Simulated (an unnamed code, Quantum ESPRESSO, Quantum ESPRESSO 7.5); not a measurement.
# Rh(100) under a row of overlayers

Aim: how a monolayer of each of several elements shifts the work function of Rh(100).

Program: Quantum ESPRESSO 7.5. Level of theory: plane-wave DFT, PBEsol, GBRV ultrasoft pseudopotentials (geometry by the unnamed code with PAW datasets; geometry under PBE). Results are calculated unless marked as measured.

The experiments to compare with:

For Rh (clean (100) face), “Anisotropic work function of elemental crystals” (2019, arxiv:1902.07811) quotes earlier work: work function (clean (100) face) 5.3 eV.

Most raw output is cut from this account.

**1. The structure**

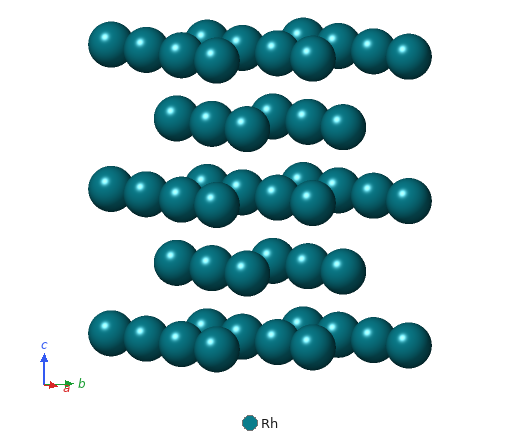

Start, viewed from the side, with the c axis up; rhodium blue. 3×2×1 cells are drawn. Some periodic images of atoms are drawn too.

The cell holds 5 atoms: 5 Rh. Its edges and angles: a = 2.687 Å, b = 2.687 Å, c = 23.600 Å, α = 90.0°, β = 90.0°, γ = 90.0°. It derives from Rh. Vacuum lies along c.

This is the clean slab. Each overlayer is one atom a surface cell, set on the hollow site and held there by symmetry.

**2. Geometry from the unnamed code, clean face**

A relaxation in the unnamed code fixes the structure of this slab for the runs on it.

input.yaml reads:

```yaml
crystal:
  lattice:
    - [2.6870057685, 0.0, 0.0]
    - [0.0, 2.6870057685, 0.0]
    - [0.0, 0.0, 23.6]
  atoms:
    - { symbol: Rh, position: [0.0, 0.0, 0.3389830508] }
    - { symbol: Rh, position: [0.5, 0.5, 0.4194915254] }
    - { symbol: Rh, position: [0.0, 0.0, 0.5] }
    - { symbol: Rh, position: [0.5, 0.5, 0.5805084746] }
    - { symbol: Rh, position: [0.0, 0.0, 0.6610169492] }
kpoints:
  mp_grid: { grid: [10, 10, 1] }
hamiltonian:
  xc: pbe
scf:
  occupations: { method: fermi_dirac, width: 0.1 }
  convergence: { dr2_threshold: 1.0e-08 }
efield:
  axis: 3
  dipole_correction: true
  ramp_position: 0.97
  ramp_width: 0.04
relax:
  f_tol: 0.01
  constraints: [{ sites: [0, 1, 2] }]
output:
  write_potential: true
  write_density: true
  volumetric_format: npy
```

The run is started by

```sh
> dft run input.yaml --threads 4 --pin off --max-ram 8192MiB --backend cpu --events-out ev --progress --plain --runs-dir out
```

The job ended after 16 s (4 threads of Arm Neoverse V1, shared host; peak memory 0.53 GiB).

The steps of the relaxation:

```tsv
step	energy less that of the first step (eV)	largest force component (eV/Å)
1	0.0000	0.6414
2	-0.0162	0.1174
3	-0.0167	0.0016
```

Forces are held to the 8 operations that the run works with; a distortion that breaks them can't arise in this run.

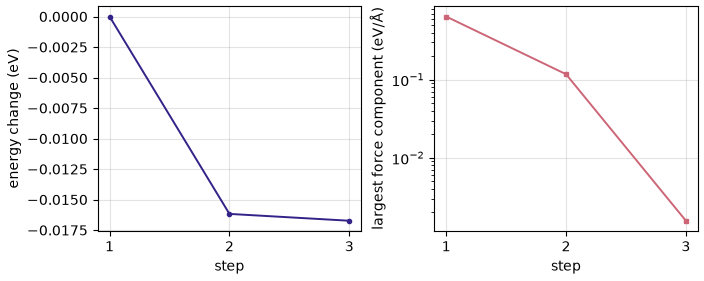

Energy and largest force along the relaxation.

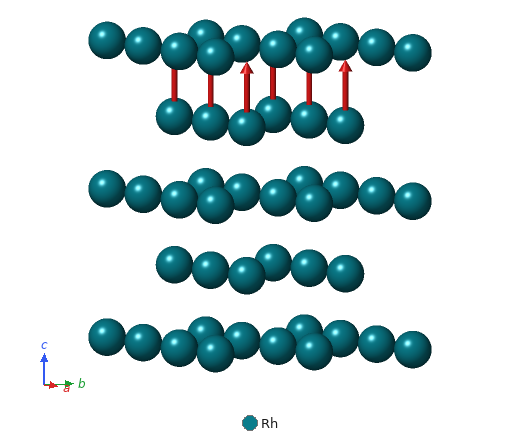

Displacements in the relaxation, exaggerated; the longest in the cell stands for 0.05 Å. 3×2×1 cells are drawn. Some periodic images of atoms are drawn too.

The atoms that moved most (Å):

```tsv
atom	dx	dy	dz	length
Rh4	0.000	0.000	0.053	0.053
```

Final coordinates:

```xyz
5
Lattice="2.6870 0.0000 0.0000 0.0000 2.6870 0.0000 0.0000 0.0000 23.6000" Properties=species:S:1:pos:R:3
Rh    0.0000    0.0000    8.0000
Rh    1.3435    1.3435    9.9000
Rh    0.0000    0.0000   11.8000
Rh    1.3435    1.3435   13.7528
Rh    0.0000    0.0000   15.6014
```

The relaxation lowers the energy by 3 meV an atom. Held were the atoms numbered 1, 2 and 3; the forces quoted are those on the free ones.

Read from the output:

| Property | Result |
| --- | --- |
| free energy | -32012.4034 eV |
| energy at zero smearing | -32012.2755 eV |
| smearing term TS | 0.2558 eV |
| Fermi energy | 6.018 eV |
| symmetry operations | 8 |
| work function of the upper face | 5.082 eV |
| work function of the lower face | 5.055 eV |
| dipole along the normal | -0.001068 e·Å |

**3. SCF with pw.x, clean face**

The effective screening medium with bc1 puts vacuum on both sides and removes the images along the normal. The slab must sit about z = 0, symmetry is kept, and the .esm1 file holds the planar potential.

Level of this step: plane-wave DFT, PBEsol, GBRV ultrasoft pseudopotentials (Quantum ESPRESSO 7.5).

clean.esm.in reads:

```
&control
  prefix = 'clean.esm'
  outdir = './out'
  pseudo_dir = './pseudo'
  calculation = 'scf'
  tprnfor = .true.
/
&system
  ibrav = 0
  nat = 5
  ntyp = 1
  ecutwfc = 40
  ecutrho = 200
  occupations = 'smearing'
  smearing = 'mv'
  degauss = 0.02
  assume_isolated = 'esm'
  esm_bc = 'bc1'
/
&electrons
  conv_thr = 1e-07
  mixing_beta = 0.4
  electron_maxstep = 120
  mixing_mode = 'local-TF'
/
ATOMIC_SPECIES
  Rh  102.9055  rh_pbesol_v1.4.uspp.F.UPF
CELL_PARAMETERS angstrom
  2.68700576850000 0.00000000000000 0.00000000000000
  0.00000000000000 2.68700576850000 0.00000000000000
  0.00000000000000 0.00000000000000 23.60000000000000
ATOMIC_POSITIONS crystal
  Rh  0.000000000000 0.000000000000 -0.161046465831
  Rh  0.500000000000 0.500000000000 -0.080537991231
  Rh  0.000000000000 0.000000000000 -0.000029516631
  Rh  0.500000000000 0.500000000000 0.082715627312
  Rh  0.000000000000 0.000000000000 0.161046465831
K_POINTS automatic
  10 10 1 0 0 0
```

The run is started by

```sh
> OMP_NUM_THREADS=1 mpirun -n 4 pw.x -nk 4 -in clean.esm.in > clean.esm.out
```

Read from the output:

| Quantity | Value |
| --- | --- |
| free energy | -11641.1077 eV |
| Fermi energy | -5.234 eV |
| vacuum line at the lower end of the cell, over the Fermi level | 5.217 eV |
| vacuum line at the upper end of the cell, over the Fermi level | 5.250 eV |

The potential energy, planar mean oscillates, so the rows of the table below give means over windows of 1.86 Å about each position, cut where the curve ends. Its maxima inside the range that stand out by 2 % of the span (Å: eV): -2.8: -2.85, -1.0: -3.21, 1.0: -2.47, 2.8: -3.68. Its minima: -3.8: -15.6, -1.9: -15.9, 0.0: -15.9, 2.0: -16.0, 3.8: -15.6.

Electrostatic potential energy of an electron; zero at the Fermi level. Table of potential energy, planar mean by z; means over each step:

```tsv
z (Å)	potential energy, planar mean (eV)
-10.87	5.22
-9.01	5.22
-7.15	5.20
-5.29	2.57
-3.43	-9.46
-1.57	-9.92
0.29	-9.73
2.15	-10.0
4.01	-8.70
5.87	4.70
7.73	5.25
9.59	5.25
11.45	5.25
```

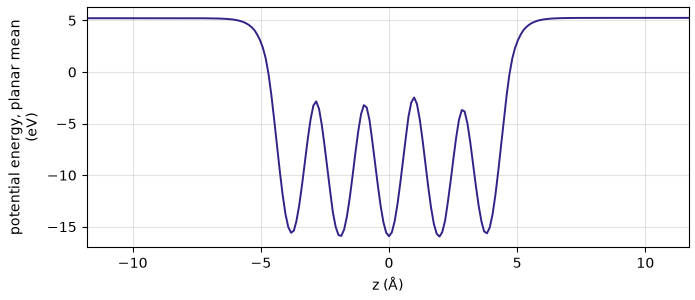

Potential energy, planar mean, plotted against z.

The vacuum levels are read from the outermost 0.7 Å of the cell on either side.

The run needed 19 iterations to bring the estimated error under 1e-07 Ry; the largest force on any atom, held or free, is 0.88 eV/Å.

Inside the slab this potential holds the local part of the pseudopotentials, which can be repulsive at the nuclei; only its value in the vacuum has a meaning of its own.

**4. Projected density of states, clean face**

projwfc.x splits the states by atom and orbital; the spilling says how much the atomic basis misses.

clean.pdos.in reads:

```
&projwfc
  prefix = 'clean.esm'
  outdir = './out'
  filpdos = 'clean.pdos'
  Emin = -13.234
  Emax = -1.234
  DeltaE = 0.1
  ngauss = 0
  degauss = 0.01
/
```

The run is started by

```sh
> OMP_NUM_THREADS=1 mpirun -n 4 projwfc.x -in clean.pdos.in > clean.pdos.out
```

Read from the output:

- spilling of the projection: 9.00e-4

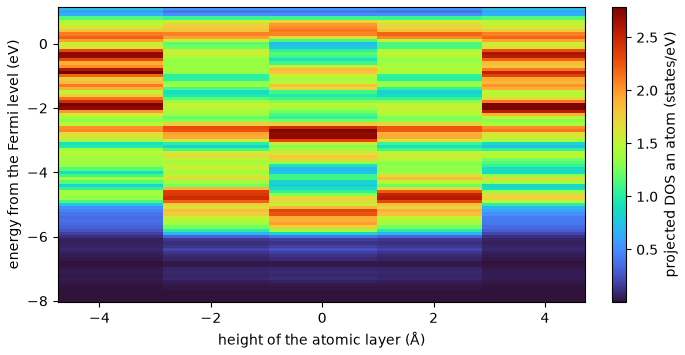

Projected DOS an atom over height of the atomic layer and energy from the Fermi level. Columns are the atomic layers from the bottom up.

The atomic orbitals miss 0.1 % of the occupied states; for empty states the projections can miss much more.

**5. Geometry from the unnamed code, Cu overlayer**

Level of this step: plane-wave DFT, PBE, unnamed-code PAW (unnamed code).

System of this step: Rh(100), 5 layers, one monolayer of Cu on hollow sites. The cell holds 6 atoms: 5 Rh and 1 Cu. Cell: a = 2.687 Å, b = 2.687 Å, c = 26.600 Å, α = 90.0°, β = 90.0°, γ = 90.0°. It derives from Rh. Vacuum lies along c.

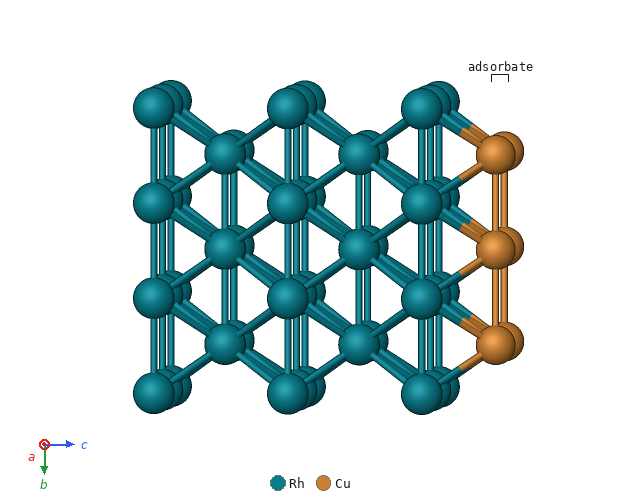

The cell of this step (rhodium blue, copper orange). 2×3×1 cells are drawn. Some periodic images of atoms are drawn too.

input.yaml, the sections that differ from step 2:

```yaml
crystal:
  lattice:
    - [2.6870057685, 0.0, 0.0]
    - [0.0, 2.6870057685, 0.0]
    - [0.0, 0.0, 26.6]
  atoms:
    - { symbol: Rh, position: [0.0, 0.0, 0.3120300752] }
    - { symbol: Rh, position: [0.5, 0.5, 0.3834586466] }
    - { symbol: Rh, position: [0.0, 0.0, 0.454887218] }
    - { symbol: Rh, position: [0.5, 0.5, 0.5263157895] }
    - { symbol: Rh, position: [0.0, 0.0, 0.5977443609] }
    - { symbol: Cu, position: [0.5, 0.5, 0.6719636853] }
# kpoints, hamiltonian, scf, efield, relax, output: as in step 2
```

The run is started by

```sh
> dft run input.yaml --threads 4 --pin off --max-ram 8192MiB --backend cpu --events-out ev --progress --plain --runs-dir out
```

Wall time 32 s (4 threads); peak memory 0.64 GiB.

The steps of the relaxation:

```tsv
step	energy less that of the first step (eV)	largest force component (eV/Å)
1	0.0000	0.7337
2	-0.0841	0.1987
3	-0.0861	0.0303
4	-0.0862	0.0050
```

The atoms that moved most (Å):

```tsv
atom	dx	dy	dz	length
Cu6	0.000	0.000	-0.141	0.141
Rh4	0.000	0.000	0.055	0.055
Rh5	0.000	0.000	0.045	0.045
```

Final coordinates:

```cif
data_structure
_symmetry_space_group_name_H-M 'P 1'
_symmetry_Int_Tables_number 1
_cell_length_a 2.6870
_cell_length_b 2.6870
_cell_length_c 26.6000
_cell_angle_alpha 90.000
_cell_angle_beta 90.000
_cell_angle_gamma 90.000
_cell_volume 192.05
loop_
_atom_site_label
_atom_site_type_symbol
_atom_site_fract_x
_atom_site_fract_y
_atom_site_fract_z
_atom_site_occupancy
Rh1 Rh 0.00000 0.00000 0.31203 1
Rh2 Rh 0.50000 0.50000 0.38346 1
Rh3 Rh 0.00000 0.00000 0.45489 1
Rh4 Rh 0.50000 0.50000 0.52837 1
Rh5 Rh 0.00000 0.00000 0.59942 1
Cu6 Cu 0.50000 0.50000 0.66664 1
```

The relaxation lowers the energy by 14 meV an atom. Held were the atoms numbered 1, 2 and 3; the forces quoted are those on the free ones.

This step gave:

| Quantity | Value |
| --- | --- |
| free energy | -38637.8938 eV |
| energy at zero smearing | -38637.7547 eV |
| smearing term TS | 0.2782 eV |
| Fermi energy | 6.266 eV |
| work function of the upper face | 4.449 eV |
| work function of the lower face | 5.080 eV |
| dipole along the normal | 0.02517 e·Å |

**6. Ground state, Cu overlayer**

Level of this step: plane-wave DFT, PBEsol, GBRV ultrasoft pseudopotentials (Quantum ESPRESSO 7.5).

Cu.esm.in reads:

```
&control
  prefix = 'Cu.esm'
  outdir = './out'
  pseudo_dir = './pseudo'
  calculation = 'scf'
  tprnfor = .true.
/
&system
  ibrav = 0
  nat = 6
  ntyp = 2
  ecutwfc = 40
  ecutrho = 200
  occupations = 'smearing'
  smearing = 'mv'
  degauss = 0.02
  assume_isolated = 'esm'
  esm_bc = 'bc1'
/
&electrons
  conv_thr = 1e-07
  mixing_beta = 0.4
  electron_maxstep = 120
  mixing_mode = 'local-TF'
/
ATOMIC_SPECIES
  Rh  102.9055  rh_pbesol_v1.4.uspp.F.UPF
  Cu  63.5460  cu_pbesol_v1.2.uspp.F.UPF
CELL_PARAMETERS angstrom
  2.68700576850000 0.00000000000000 0.00000000000000
  0.00000000000000 2.68700576850000 0.00000000000000
  0.00000000000000 0.00000000000000 26.60000000000000
ATOMIC_POSITIONS crystal
  Rh  0.000000000000 0.000000000000 -0.177307285430
  Rh  0.500000000000 0.500000000000 -0.105878714030
  Rh  0.000000000000 0.000000000000 -0.034450142630
  Rh  0.500000000000 0.500000000000 0.039033109769
  Rh  -0.000000000000 0.000000000000 0.110086766221
  Cu  0.500000000000 0.500000000000 0.177307285430
K_POINTS automatic
  10 10 1 0 0 0
```

The run is started by

```sh
> OMP_NUM_THREADS=1 mpirun -n 4 pw.x -nk 4 -in Cu.esm.in > Cu.esm.out
```

The run ended without convergence. The estimated SCF accuracy went from 2.98e+03 Ry in the first cycle kept to 0.000167 Ry at best and 0.000167 Ry in the last.

More iterations help only where the error still falls; otherwise the mixing, the start or the set-up has to change.

**7. Relaxation with the unnamed code, Ag overlayer**

Level of this step: plane-wave DFT, PBE, unnamed-code PAW (unnamed code).

System of this step: Rh(100), 5 layers, one monolayer of Ag on hollow sites. The cell holds 6 atoms: 5 Rh and 1 Ag. Its edges and angles: a = 2.687 Å, b = 2.687 Å, c = 26.600 Å, α = 90.0°, β = 90.0°, γ = 90.0°. It derives from Rh. Vacuum lies along c.

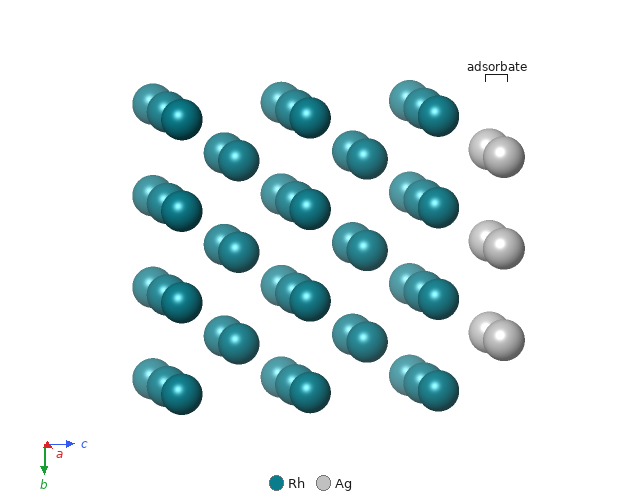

The cell of this step (rhodium blue, silver light grey). 2×3×1 cells are drawn. Some periodic images of atoms are drawn too.

input.yaml, as its differences from the input of step 5:

```diff
@@ -11,3 +11,3 @@
     - { symbol: Rh, position: [0.0, 0.0, 0.5977443609] }
-    - { symbol: Cu, position: [0.5, 0.5, 0.6719636853] }
+    - { symbol: Ag, position: [0.5, 0.5, 0.6786098877] }
 kpoints:
```

The run is started by

```sh
> dft run input.yaml --threads 4 --pin off --max-ram 8192MiB --backend cpu --events-out ev --progress --plain --runs-dir out
```

Run time: 24 s. Hardware: 4 threads; peak memory 0.63 GiB.

Relaxation path:

```tsv
step	energy less that of the first step (eV)	largest force component (eV/Å)
1	0.0000	0.5532
2	-0.0133	0.0882
3	-0.0145	0.0083
```

The atoms that moved most (Å):

```tsv
atom	dx	dy	dz	length
Rh4	0.000	0.000	0.058	0.058
Ag6	0.000	0.000	0.045	0.045
Rh5	0.000	0.000	0.025	0.025
```

The relaxation lowers the energy by 2 meV an atom. Held were the atoms numbered 1, 2 and 3; the forces quoted are those on the free ones.

Numbers from this step:

| Quantity | Value |
| --- | --- |
| free energy | -39603.3097 eV |
| energy at zero smearing | -39603.1752 eV |
| smearing term TS | 0.2690 eV |
| Fermi energy | 6.870 eV |
| work function of the upper face | 4.489 eV |
| work function of the lower face | 5.072 eV |
| dipole along the normal | 0.02327 e·Å |

**8. Self-consistent run, Ag overlayer**

Level of this step: plane-wave DFT, PBEsol, GBRV ultrasoft pseudopotentials (Quantum ESPRESSO 7.5).

Ag.esm.in reads:

```
&control
  prefix = 'Ag.esm'
  outdir = './out'
  pseudo_dir = './pseudo'
  calculation = 'scf'
  tprnfor = .true.
/
&system
  ibrav = 0
  nat = 6
  ntyp = 2
  ecutwfc = 40
  ecutrho = 200
  occupations = 'smearing'
  smearing = 'mv'
  degauss = 0.02
  assume_isolated = 'esm'
  esm_bc = 'bc1'
/
&electrons
  conv_thr = 1e-07
  mixing_beta = 0.4
  electron_maxstep = 120
  mixing_mode = 'local-TF'
/
ATOMIC_SPECIES
  Rh  102.9055  rh_pbesol_v1.4.uspp.F.UPF
  Ag  107.8682  ag_pbesol_v1.4.uspp.F.UPF
CELL_PARAMETERS angstrom
  2.68700576850000 0.00000000000000 0.00000000000000
  0.00000000000000 2.68700576850000 0.00000000000000
  0.00000000000000 0.00000000000000 26.60000000000000
ATOMIC_POSITIONS crystal
  Rh  0.000000000000 0.000000000000 -0.184138622467
  Rh  0.500000000000 0.500000000000 -0.112710051067
  Rh  0.000000000000 0.000000000000 -0.041281479667
  Rh  0.500000000000 0.500000000000 0.032313201933
  Rh  0.000000000000 0.000000000000 0.102529653577
  Ag  0.500000000000 0.500000000000 0.184138622467
K_POINTS automatic
  10 10 1 0 0 0
```

The run is started by

```sh
> OMP_NUM_THREADS=1 mpirun -n 4 pw.x -nk 4 -in Ag.esm.in > Ag.esm.out
```

Read from the output:

| Property | Result |
| --- | --- |
| free energy | -15662.6939 eV |
| Fermi energy | -4.938 eV |
| vacuum line at the lower end of the cell, over the Fermi level | 5.218 eV |
| vacuum line at the upper end of the cell, over the Fermi level | 4.658 eV |

The potential energy, planar mean oscillates, so the rows of the table below give means over windows of 1.94 Å about each position, cut where the curve ends. Its maxima inside the range that stand out by 2 % of the span (Å: eV): -4.0: -2.90, -2.0: -3.28, -0.1: -2.38, 1.8: -3.45, 3.9: 0.0306. Its minima: -4.9: -15.6, -3.0: -15.9, -1.1: -15.9, 0.9: -16.0, 2.8: -15.6, 4.9: -22.2.

Electrostatic potential energy of an electron; zero at the Fermi level. Potential energy, planar mean against z; means over each step:

```tsv
z (Å)	potential energy, planar mean (eV)
-12.33	5.22
-10.39	5.22
-8.45	5.21
-6.51	3.19
-4.57	-9.37
-2.63	-9.79
-0.69	-9.48
1.25	-9.93
3.19	-8.09
5.13	-10.0
7.07	4.28
9.01	4.66
10.95	4.66
12.89	4.66
```

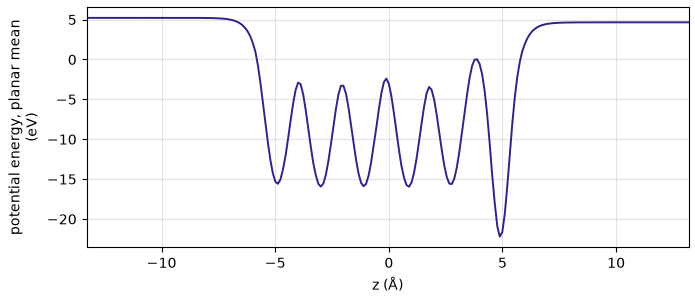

Potential energy, planar mean, plotted against z.

The covered face stands at 4.66 eV against 5.25 eV when clean.

Inside the slab this potential holds the local part of the pseudopotentials, which can be repulsive at the nuclei; only its value in the vacuum has a meaning of its own.

**9. Projections on atomic orbitals, Ag overlayer**

Ag.pdos.in reads:

```
&projwfc
  prefix = 'Ag.esm'
  outdir = './out'
  filpdos = 'Ag.pdos'
  Emin = -12.938
  Emax = -0.938
  DeltaE = 0.1
  ngauss = 0
  degauss = 0.01
/
```

The run is started by

```sh
> OMP_NUM_THREADS=1 mpirun -n 4 projwfc.x -in Ag.pdos.in > Ag.pdos.out
```

Numbers from this step:

```
spilling of the projection : 8.00e-4
```

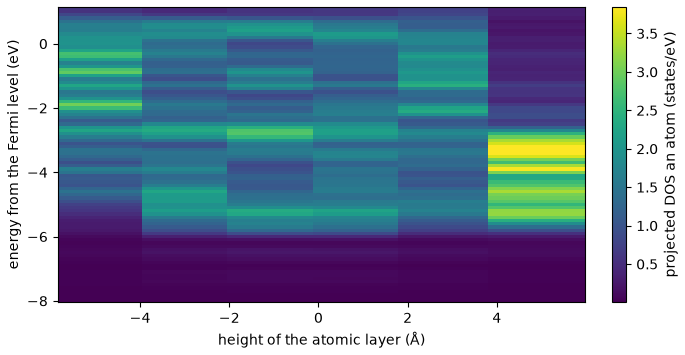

Projected DOS an atom over height of the atomic layer and energy from the Fermi level. Columns are the atomic layers from the bottom up.

The atomic orbitals miss 0.1 % of the occupied states; for empty states the projections can miss much more.

**10. Geometry from the unnamed code, Au overlayer**

Level of this step: plane-wave DFT, PBE, unnamed-code PAW (unnamed code).

System of this step: Rh(100), 5 layers, one monolayer of Au on hollow sites. The cell holds 6 atoms: 5 Rh and 1 Au. Cell: a = 2.687 Å, b = 2.687 Å, c = 26.600 Å, α = 90.0°, β = 90.0°, γ = 90.0°. It derives from Rh. Vacuum lies along c.

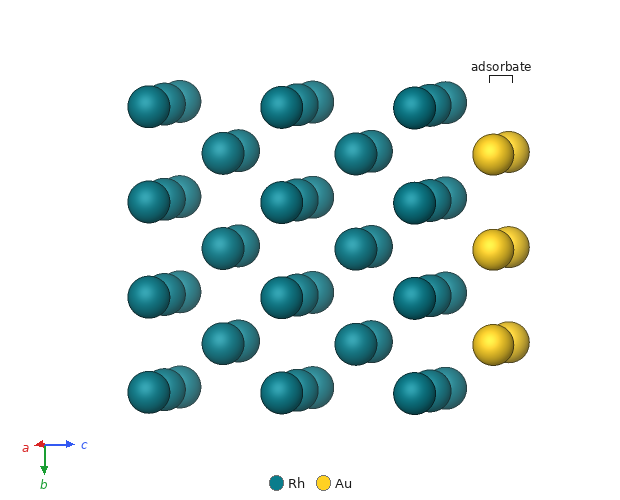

The cell of this step (rhodium blue, gold yellow). 2×3×1 cells are drawn. Some periodic images of atoms are drawn too.

input.yaml, as its differences from the input of step 7:

```diff
@@ -11,3 +11,3 @@
     - { symbol: Rh, position: [0.0, 0.0, 0.5977443609] }
-    - { symbol: Ag, position: [0.5, 0.5, 0.6786098877] }
+    - { symbol: Au, position: [0.5, 0.5, 0.6740369979] }
 kpoints:
```

The run is started by

```sh
> dft run input.yaml --threads 4 --pin off --max-ram 8192MiB --backend cpu --events-out ev --progress --plain --runs-dir out
```

Elapsed: 32 s, on 4 threads; peak memory 0.63 GiB; 2 min of CPU time.

The steps of the relaxation:

```tsv
step	energy less that of the first step (eV)	largest force component (eV/Å)
1	0.0000	0.8838
2	-0.0622	0.3039
3	-0.0677	0.1118
4	-0.0688	0.0034
```

Forces are held to the 8 operations that the run works with; a distortion that breaks them can't arise in this run.

The atoms that moved most (Å):

```tsv
atom	dx	dy	dz	length
Au6	0.000	0.000	0.177	0.177
Rh4	0.000	0.000	0.054	0.054
Rh5	0.000	0.000	0.026	0.026
```

The relaxed structure:

```xyz
6
Lattice="2.6870 0.0000 0.0000 0.0000 2.6870 0.0000 0.0000 0.0000 26.6000" Properties=species:S:1:pos:R:3
Rh    0.0000    0.0000    8.3000
Rh    1.3435    1.3435   10.2000
Rh    0.0000    0.0000   12.1000
Rh    1.3435    1.3435   14.0535
Rh    0.0000    0.0000   15.9257
Au    1.3435    1.3435   18.1068
```

The relaxation lowers the energy by 11 meV an atom. Held were the atoms numbered 1, 2 and 3; the forces quoted are those on the free ones.

Numbers from this step:

* free energy: -45162.1862 eV
* energy at zero smearing: -45162.0472 eV
* smearing term TS: 0.2780 eV
* Fermi energy: 6.960 eV
* work function of the upper face: 5.206 eV
* dipole along the normal: -0.005328 e·Å

(Continued in part 2 of 2.)

[Logs are printed without paths, hosts, clocks, repeated set-up lines and the standing remarks that a program may print on its own settings, such as how far it seeks lower states.]

[Hosts, paths, dates, database ids (printed as entryN), source tags and the programs' standing remarks are cut or masked in the printed files.]

[Maps of the electrostatic potential energy from the unnamed code leave out the sawtooth potential of an applied field or a dipole correction, so their vacuum need not be flat; planar profiles and work functions include it.]
